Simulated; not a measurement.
# Bands by layer and vacuum level of the (311) face of fcc Sr (9-atom slab), part 2 of 3

Aim: the bands that angle-resolved photoemission would see on the (311) face of fcc Sr (9-atom slab), and the vacuum level.

DFT, PBE, plane-wave PAW, default files, scalar-relativistic.

So far, work function, upper face (eV): step 3 (relaxation) 2.48.

## 4. Layer-resolved bands, DOS and potential

The main run: bands along the zone's path, each state's share in the top and middle regions, the DOS and the planar potential.

input.yaml reads:

```yaml
crystal:
  lattice:
    - [4.3025326315, 0.0, 0.0]
    - [-6.4537989472, 7.1349431934, 0.0]
    - [0.0, 0.0, 27.6768486268]
  atoms:
    - { symbol: Sr, position: [0.3764163955, 0.5842775969, 0.7577722612] }
    - { symbol: Sr, position: [0.1827676381, 0.121845092, 0.6954338389] }
    - { symbol: Sr, position: [-0.0023339736, 0.6651106842, 0.6313226463] }
    - { symbol: Sr, position: [0.8181818182, 0.2121212121, 0.566286668] }
    - { symbol: Sr, position: [0.6363636364, 0.7575757576, 0.5] }
    - { symbol: Sr, position: [0.4545454547, 0.3030303031, 0.433713332] }
    - { symbol: Sr, position: [0.2750612465, 0.8500408309, 0.3686773537] }
    - { symbol: Sr, position: [0.0899596348, 0.3933064231, 0.3045661611] }
    - { symbol: Sr, position: [0.8963108774, 0.9308739182, 0.2422277388] }
kpoints:
  mp_grid: { grid: [12, 12, 1] }
scf:
  occupations: { method: fermi_dirac, width: 0.05 }
  n_extra_bands: 28
hamiltonian:
  xc: pbe
  pseudopotentials: { kind: paw }
output:
  forces: true
  write_potential: true
  volumetric_format: []
  efg: { contact_densities: true }
  dos:
    projected: true
    de: 0.05
    e_range: [-30, 12]
    method: { smearing: { sigma: 0.15, scheme: gaussian } }
  eigenstates:
    kpoints:
      - [0.5, 0.0, 0.0]
      - [0.46428571, 0.0, 0.0]
      - [0.42857143, 0.0, 0.0]
      - [0.39285714, 0.0, 0.0]
      - [0.35714286, 0.0, 0.0]
      - [0.32142857, 0.0, 0.0]
      # [... 38 more points ...]
      - [0.4, -0.4, 0.0]
      - [0.45, -0.45, 0.0]
    e_range: [-8.0, 4.0]
    unfold:
      supercell_matrix: [[1, 0, 0], [0, 1, 0], [0, 0, 1]]
      layers:
        axis: 3
        edges: [0.097702, 0.336621, 0.405606, 0.594394, 0.663378, 0.902297]
```

Launch:

```console
> dft run input.yaml --threads 4 --pin off --max-ram 12288MiB --backend cpu --events-out ev --progress --plain --runs-dir out
```

Numbers of over 12 decimals in the logs are rounded to 6 here.

The program printed:

```text
[...]
Crystal: 9 atoms, lattice volume = 849.633 Å³
Basis set: ecut = 420 eV, 16629 PW (Γ), exchange–correlation on 60×144×384 points (8 copies of the dense FFT grid, shifted against one another)
Bands: 73, of which v1, the nominal top of the filled ones, is band 45 counted from 1 (44 counted from 0)
Symmetry: 4 space group operations
[...]
k-points: 43 of 144
[...]
SCF iter   1: F=—  HF=-31896.669771 eV  |F-HF|=—  |Δ(HF+E_count)|=         —  Δρ=3.05e-3  dr2=5.13e0  ethr=1.77e-3  ⟨swp⟩=12.4  Hψ=21222  notcnv=0  defer=170
[...]
SCF iter   8: F=-31896.521010 eV  HF=-31896.521010 eV  |F-HF|=8.45e-9  |Δ(HF+E_count)|=   7.18e-8  Δρ=1.35e-6  dr2=4.58e-8  ethr=1.11e-10  ⟨swp⟩=24.3  Hψ=33332  notcnv=0
SCF 1 converged in 8 iterations: F = -31896.521010 eV  dr2 = 4.58e-8
[...]
SCF converged after 8 iterations
Free energy (F): -31896.521010 eV
[...]
Internal energy: -31896.423126 eV  (E = F + TS)
E sigma→0 (E₀):  -31896.472068 eV
Entropy (-TS):   -0.097884 eV (-10.876 meV/atom)
Fermi energy:    2.016190 eV
[...]
--- Forces (eV/Å), atoms counted from 1 ---
  atom   1  Sr    -0.00000000    -0.00983559     0.01327905
  atom   2  Sr     0.00000000     0.00476499     0.00320382
  atom   3  Sr     0.00000000     0.00046994    -0.01802764
  atom   4  Sr     0.00000000     0.00697540    -0.06156597
  atom   5  Sr    -0.00000000     0.00000000     0.00000000
  atom   6  Sr    -0.00000000    -0.00697540     0.06156597
  atom   7  Sr    -0.00000000    -0.00046994     0.01802764
  atom   8  Sr    -0.00000000    -0.00476499    -0.00320382
  atom   9  Sr     0.00000000     0.00983559    -0.01327905
  max |Σ_I F_I| component: 1.21e-17 eV/Å
[...]
atom   1  Sr V_zz =    +3.025781   η = 0.9096   by run symmetry: allowed
            electrostatic potential = -5499.431771 V   contact ρ = 401093.790286 e/Å³
  atom   2  Sr V_zz =    +2.790659   η = 0.2135   by run symmetry: allowed
            electrostatic potential = -5499.895673 V   contact ρ = 401088.514065 e/Å³
  atom   3  Sr V_zz =    +1.162555   η = 0.0564   by run symmetry: allowed
            electrostatic potential = -5500.173337 V   contact ρ = 401087.552637 e/Å³
  atom   4  Sr V_zz =    +0.627482   η = 0.0775   by run symmetry: allowed
            electrostatic potential = -5500.098867 V   contact ρ = 401087.477474 e/Å³
  atom   5  Sr V_zz =    +0.764028   η = 0.0399   by run symmetry: allowed
            electrostatic potential = -5500.050482 V   contact ρ = 401087.723190 e/Å³
  atom   6  Sr V_zz =    +0.627482   η = 0.0775   by run symmetry: allowed
            electrostatic potential = -5500.098867 V   contact ρ = 401087.477474 e/Å³
  atom   7  Sr V_zz =    +1.162555   η = 0.0564   by run symmetry: allowed
            electrostatic potential = -5500.173337 V   contact ρ = 401087.552637 e/Å³
  atom   8  Sr V_zz =    +2.790659   η = 0.2135   by run symmetry: allowed
            electrostatic potential = -5499.895673 V   contact ρ = 401088.514065 e/Å³
  atom   9  Sr V_zz =    +3.025781   η = 0.9096   by run symmetry: allowed
            electrostatic potential = -5499.431771 V   contact ρ = 401093.790286 e/Å³
--- Band table (eV; the first three rows and the last of 43) ---
  k-point 0: bands = [... 41 lower, 1.0586, 1.3192, 1.7053, 1.7424, 1.9751, 2.0718, 2.1234, 2.2292, ... 24 higher]
  k-point 1: bands = [... 41 lower, 0.9911, 1.2191, 1.5661, 1.7768, 1.9990, 2.0841, 2.1963, 2.2765, ... 24 higher]
  k-point 2: bands = [... 41 lower, 0.8743, 1.0558, 1.3364, 1.6574, 2.1385, 2.1501, 2.2430, 2.3861, ... 24 higher]
  k-point 42: bands = [... 41 lower, 1.3395, 1.4245, 1.7213, 1.9948, 2.0808, 2.1908, 2.2505, 2.3548, ... 24 higher]
```

Wall time 1.9 min (4 threads of Arm Neoverse V1, shared host); peak memory 3.1 GiB; 7.5 min of CPU time.

Numbers from this step:

- free energy: -31896.5210 eV
- energy at zero smearing: -31896.4721 eV
- smearing term TS: 0.09788 eV
- Fermi energy: 2.016 eV
- share of occupied states in no projected shell: 0.0553 of the occupied states in the window
- DOS at the Fermi level: 12.20 states/eV/cell
- work function, upper face: 2.478 eV
- work function, lower face: 2.478 eV

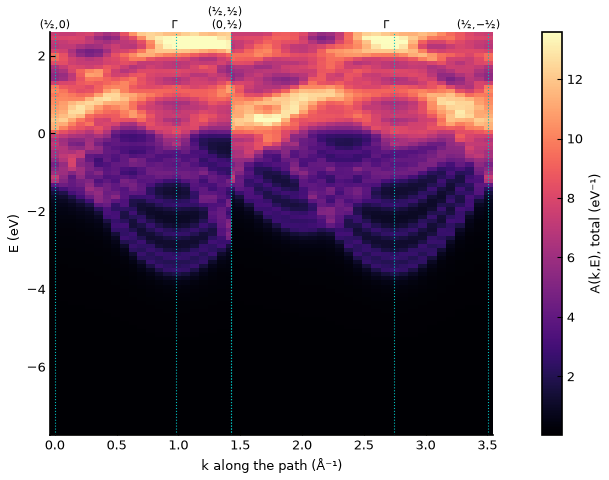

A(k,E), total over k along the path and E. Zero: Fermi level.

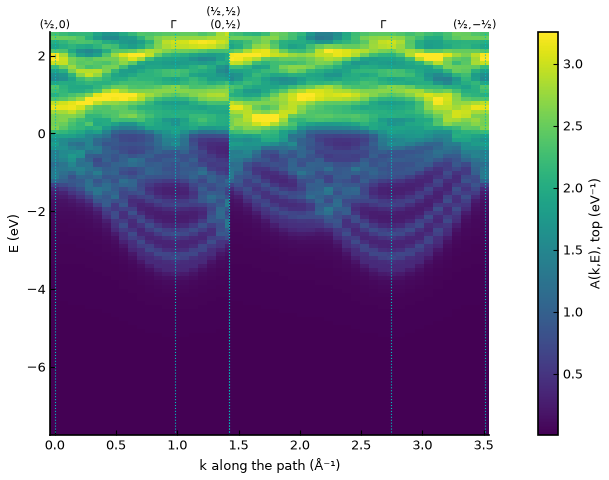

A(k,E), top over k along the path and E. Zero: Fermi level.

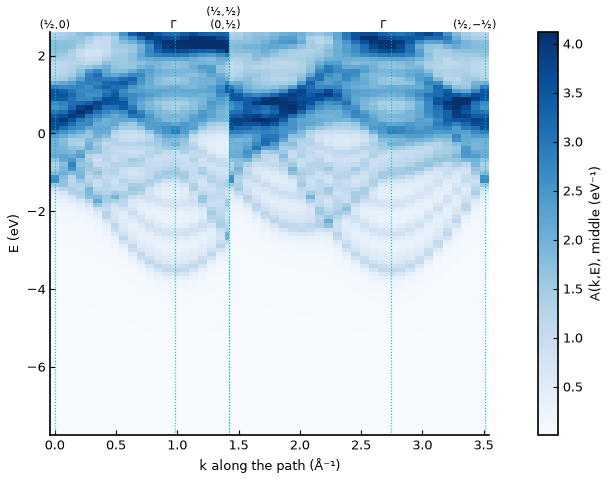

A(k,E), middle over k along the path and E. Zero: Fermi level.

Peaks of A(k,E) at the labelled points: for each region the eleven nearest the zero at most, each over 6 % of that point's highest, and the highest may be left out; weight and spread sum the levels within three half widths or 0.3 eV, so near peaks share levels. Peaks of the spectral function, the first 40 of 128 rows:

```
point  weight on  E (eV)  A (1/eV)  weight near the peak  rms spread of levels (eV)
(½,0)      total   -1.14     7.445                     4                      0.103
(½,0)      total   -0.56     6.378                     5                      0.234
(½,0)      total    -0.3     7.231                     7                      0.289
(½,0)      total    0.36     11.79                    11                      0.243
(½,0)      total    1.12     10.29                     8                      0.196
(½,0)      total    1.98     9.621                     7                      0.212
(½,0)      total    2.48     7.958                     6                      0.248
(½,0)        top   -1.08      1.33                 1.034                      0.203
(½,0)        top   -0.62     1.412                 1.251                       0.25
(½,0)        top    -0.3     1.815                 1.747                       0.29
(½,0)        top    0.16      2.64                 2.284                      0.261
(½,0)        top    0.34       2.6                 2.878                      0.265
(½,0)        top     0.7     3.195                 2.552                      0.247
(½,0)        top    1.16     2.388                 1.916                      0.281
(½,0)        top    1.96      3.39                 2.278                      0.176
(½,0)        top    2.48     2.565                  1.56                      0.212
(½,0)     middle   -1.18     2.839                 1.376                      0.078
(½,0)     middle   -0.56     2.143                 1.328                      0.194
(½,0)     middle    -0.3     2.014                 2.106                      0.291
(½,0)     middle    0.18     3.667                 2.964                      0.191
(½,0)     middle    0.34     3.763                 3.039                      0.201
(½,0)     middle    0.92     3.627                 2.943                      0.229
(½,0)     middle     2.1     1.732                 1.303                      0.191
(½,0)     middle    2.28     1.835                 1.331                      0.194
    Γ      total   -3.16     2.707                     2                      0.177
    Γ      total   -2.56     2.549                     1                          0
    Γ      total   -1.82     2.633                     1                          0
    Γ      total   -0.98     4.461                     3                      0.168
    Γ      total    -0.7     4.066                     5                      0.334
    Γ      total   -0.28     6.492                     6                      0.274
    Γ      total    0.08      8.46                     8                      0.281
    Γ      total    0.48     7.532                     7                      0.287
    Γ      total    1.14     9.278                     7                      0.232
    Γ      total    1.58     8.292                     6                      0.249
    Γ      total    2.32     14.62                    13                      0.229
    Γ        top   -3.16     0.723                 0.408                      0.161
    Γ        top   -2.56     0.756                 0.308                          0
    Γ        top   -1.82      0.65                 0.249                          0
    Γ        top   -1.04     0.849                 0.605                       0.18
    Γ        top    -0.7     0.948                 1.088                       0.33
```

The DOS has structure finer than the step of the table below, so its rows give means over 2 eV, whole bins alone (the curve runs from -21.2 to 2.27 eV). Peaks (eV: height): total -19.2: 41.2, -18.6: 98.3, 0.9: 24.8; Sr 4d* 0.9: 24.2, 2.1: 20.2; Sr 5s -1.0: 6.74; Sr 5p -1.6: 0.0591; Sr 4p -19.2: 41.1, -18.6: 98.0.

* holds the states left over by the projection beside any projected weight of its own. DOS against E, zero at the Fermi level; means over each step; values in states/eV/cell:

```
E (eV)  total   Sr 4d*   Sr 5s    Sr 5p  Sr 4p
   -20   5.99        0  0.0111        0   5.98
   -18   21.0        0  0.0519        0   21.0
   -16      0        0       0        0      0
   -14      0        0       0        0      0
   -12      0        0       0        0      0
   -10      0        0       0        0      0
    -8      0        0       0        0      0
    -6      0        0       0        0      0
    -4  0.352  0.00105   0.349  0.00220      0
    -2   4.38    0.265    4.07   0.0438      0
     0   14.9     11.9    3.00   0.0137      0
```

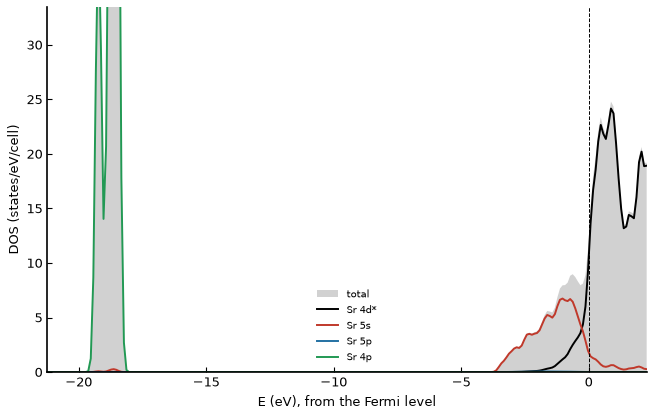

DOS against E. The peaks of deep states run off the scale.

Simulated valence spectra by photon energy, shown to 13 eV, since a deeper line would dwarf them at some energies; the 100 % can be that line's tail at the edge; this run's widths, added to any smearing of the DOS itself: Gaussian 0.15 eV, Lorentzian 0.05 eV plus 0.03 an eV of depth. The intensity by binding energy, zero at the Fermi level; values in % of the maximum within 13 eV:

```
binding energy (eV)  21.2 eV  100 eV  1253.6 eV  1486.7 eV  5414.7 eV
                  0     69.6    66.9       67.0       66.1       32.8
                  2     3.39    30.4       32.8       37.9       55.7
                  4   0.0926    1.53       2.89       3.26       3.24
                  6   0.0297    1.31       3.06       3.43       2.94
                  8   0.0153    1.73       4.19       4.70       3.95
                 10  0.00935    2.56       6.28       7.04       5.89
                 12        -    4.26       10.5       11.8       9.85
```

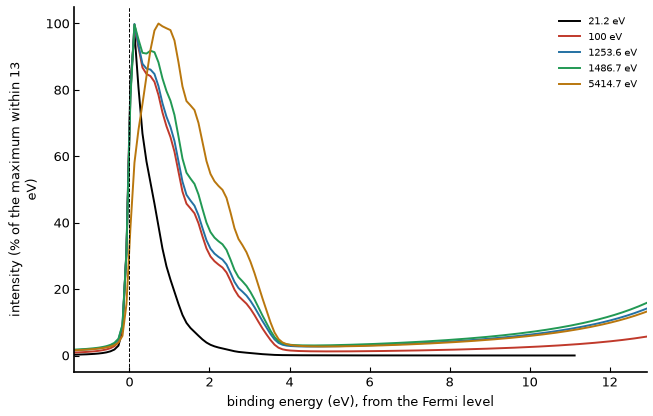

Intensity against binding energy.

Maxima picked by a test of local sharpness, so broad peaks and shoulders can be missing; peaks within 0.45 eV of a curve's cut are left out. Valence peaks, by row:

| photon energy (eV) | binding energy (eV) | height (% of the maximum within 13 eV) | main shell | its share (%) |
| --- | --- | --- | --- | --- |
| 21.2 | 0.1 | 100 | Sr 4d* | 99.42 |
| 100 | 18.65 | 1319 | Sr 4p | 99.95 |
| 100 | 0.1 | 100 | Sr 4d* | 80.43 |
| 1254 | 18.65 | 3487 | Sr 4p | 99.98 |
| 1254 | 0.1 | 100 | Sr 4d* | 78.65 |
| 1487 | 18.65 | 3912 | Sr 4p | 99.98 |
| 1487 | 0.55 | 91.92 | Sr 5s | 58.04 |
| 1487 | 0.15 | 100 | Sr 4d* | 70.37 |
| 5415 | 18.65 | 3276 | Sr 4p | 99.96 |
| 5415 | 0.75 | 100 | Sr 5s | 92.53 |

The planar mean, electrostatic potential oscillates, so the rows of the table below give means over windows of 1.73 Å about each position, cut where the curve ends. Its maxima inside the range that stand out by 2 % of the span (Å: eV): 7.6: -2.17, 9.4: -1.67, 11.1: -1.55, 13.0: -1.46, 14.7: -1.46, 16.6: -1.55, 18.3: -1.67, 20.0: -2.17. Its minima: 6.8: -6.92, 8.4: -6.78, 10.2: -6.72, 12.0: -6.72, 13.8: -6.72, 15.7: -6.72, 17.4: -6.72, 19.3: -6.78, 20.9: -6.92.

From the Fermi level. Planar mean, electrostatic potential against z; means over each step:

```csv
z (Å),"planar mean, electrostatic potential (eV)"
0.86,2.48
2.59,2.46
4.32,2.18
6.05,-2.36
7.78,-4.47
9.51,-4.06
11.24,-3.95
12.97,-3.79
14.70,-3.79
16.43,-3.95
18.16,-4.06
19.89,-4.47
21.62,-2.35
23.35,2.18
25.08,2.46
26.81,2.48
```

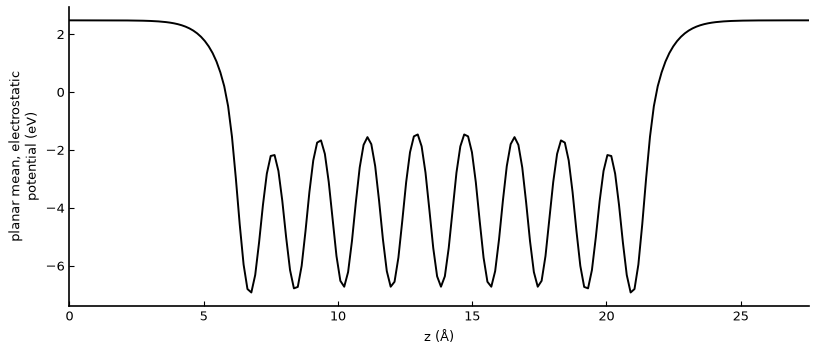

Planar mean, electrostatic potential against z.

Window up to 2.3 eV. Shell moments, by row:

```
element  shell  occupied states an atom  centre of occupied part (eV)  rms width of occupied part (eV)  centre up to the window's top (eV)  rms width up to the window's top (eV)
     Sr     5s                    1.568                        -1.583                            1.834                              -1.372                                  1.892
     Sr     4p                    5.985                        -18.75                           0.2905                              -18.75                                 0.2905
     Sr    4d*                   0.4428                       -0.4858                           0.4657                              0.9959                                 0.7917
```

The spectra weight each projected shell by its atomic cross section (Dirac–Hartree–Slater) and angular factor, for unpolarised light with the analyser at 54.7° from the beam. Broadening, on top of any smearing of the DOS itself: a Gaussian of 0.15 eV and a Lorentzian of 0.05 eV plus 0.03 times the binding energy (full widths), Fermi edge at 20 K. Each atom is damped by exp[−depth/(λ cos θ)], θ = 0° from the normal, λ from the universal curve. Curves are cut 10 eV under the photon energy, above any shell that the free atom's threshold puts out of reach, or at the lower edge of the window: 11.2 eV at 21.2 eV, 21.2 eV at 100 eV, 21.2 eV at 1253.6 eV, 21.2 eV at 1486.7 eV and 21.2 eV at 5414.7 eV. A star in tables and legends marks shells that hold the states left over by the projection (5.5 % of the filled ones), a stand-in for orbitals that the files don't project on. Dipole terms alone, which is rough above 3 keV; no background, satellites or final-state effects.

How the area divides among the shells (%):

| shell | 21.2 eV | 100 eV | 1253.6 eV | 1486.7 eV | 5414.7 eV |
| --- | --- | --- | --- | --- | --- |
| Sr 5s | 4.1 | 4.9 | 2.2 | 2.3 | 4.3 |
| Sr 4p | 0.0 | 92.3 | 96.6 | 96.7 | 95.4 |
| Sr 4d* | 95.8 | 2.8 | 1.2 | 1.0 | 0.3 |

Cross sections used, in Mb an electron:

```csv
shell,21.2 eV,100 eV,1253.6 eV,1486.7 eV,5414.7 eV
Sr 5s,0.031,0.011,2.2e-4,1.6e-4,1.2e-5
Sr 4p,-,0.056,0.0025,0.0018,7.3e-5
Sr 4d*,2.5,0.023,4.0e-4,2.4e-4,2.6e-6
```

Regions along c: top from 18.4 to 25.0 Å, middle from 11.2 to 16.5 Å.

States with weight above 0.08 nearest the zero at (½,0) of the zone, within the window kept, -3.5 to 2.6 eV (levels that the program groups as degenerate share a row):

```csv
E (eV),"weight, total","weight, top","weight, middle"
-0.35,1.00,0.23,0.21
-0.28,1.00,0.32,0.25
-0.06,1.00,0.23,0.35
0.11,1.00,0.31,0.27
0.14,1.00,0.24,0.30
0.17,1.00,0.15,0.41
0.29,1.00,0.27,0.28
0.37,1.00,0.09,0.50
0.38,1.00,0.23,0.24
0.53,1.00,0.25,0.28
```

States with weight above 0.08 nearest the zero at Γ of the zone, within the window kept, -3.5 to 2.6 eV (levels that the program groups as degenerate share a row):

```csv
E (eV),"weight, total","weight, top","weight, middle"
-0.70,1.00,0.25,0.19
-0.31,1.00,0.27,0.32
-0.27,1.00,0.22,0.31
-0.04,1.00,0.29,0.10
0.06,1.00,0.06,0.76
0.11,1.00,0.32,0.18
0.21,1.00,0.21,0.36
0.48,1.00,0.32,0.19
0.49,1.00,0.27,0.31
0.67,1.00,0.33,0.11
```

States with weight above 0.08 nearest the zero at (0,½) of the zone, within the window kept, -3.5 to 2.6 eV (levels that the program groups as degenerate share a row):

| E (eV) | weight, total | weight, top | weight, middle |
| --- | --- | --- | --- |
| -0.77 | 1.00 | 0.16 | 0.39 |
| 0.09 | 1.00 | 0.31 | 0.19 |
| 0.22 | 1.00 | 0.41 | 0.07 |
| 0.38 | 1.00 | 0.15 | 0.42 |
| 0.42 | 1.00 | 0.32 | 0.19 |
| 0.59 | 1.00 | 0.25 | 0.21 |
| 0.74 | 1.00 | 0.26 | 0.37 |
| 0.88 | 1.00 | 0.36 | 0.19 |
| 0.94 | 1.00 | 0.42 | 0.05 |
| 1.08 | 1.00 | 0.18 | 0.43 |

States with weight above 0.08 nearest the zero at (½,½) of the zone, within the window kept, -3.5 to 2.6 eV (levels that the program groups as degenerate share a row):

```
E (eV)  weight, total  weight, top  weight, middle
 -0.35           1.00         0.23            0.21
 -0.28           1.00         0.32            0.25
 -0.06           1.00         0.23            0.35
  0.11           1.00         0.31            0.27
  0.14           1.00         0.24            0.30
  0.17           1.00         0.15            0.41
  0.29           1.00         0.27            0.28
  0.37           1.00         0.09            0.50
  0.38           1.00         0.23            0.24
  0.53           1.00         0.25            0.28
```

The largest force component on a free atom is 0.018 eV/Å, so the atoms are at rest for these settings too. At the Fermi level the DOS is 12.20 states/eV a cell.

(Part 2 of 3 ends here.)

[Logs are printed without paths, hosts, clocks, repeated set-up lines and the standing remarks that a program may print on its own settings, such as how far it seeks lower states.]

[Hosts, paths, dates, database ids (printed as entryN), source tags and the programs' standing remarks are cut or masked in the printed files.]

[Maps of the electrostatic potential energy from the program leave out the sawtooth potential of an applied field or a dipole correction, so their vacuum need not be flat; work functions include it.]
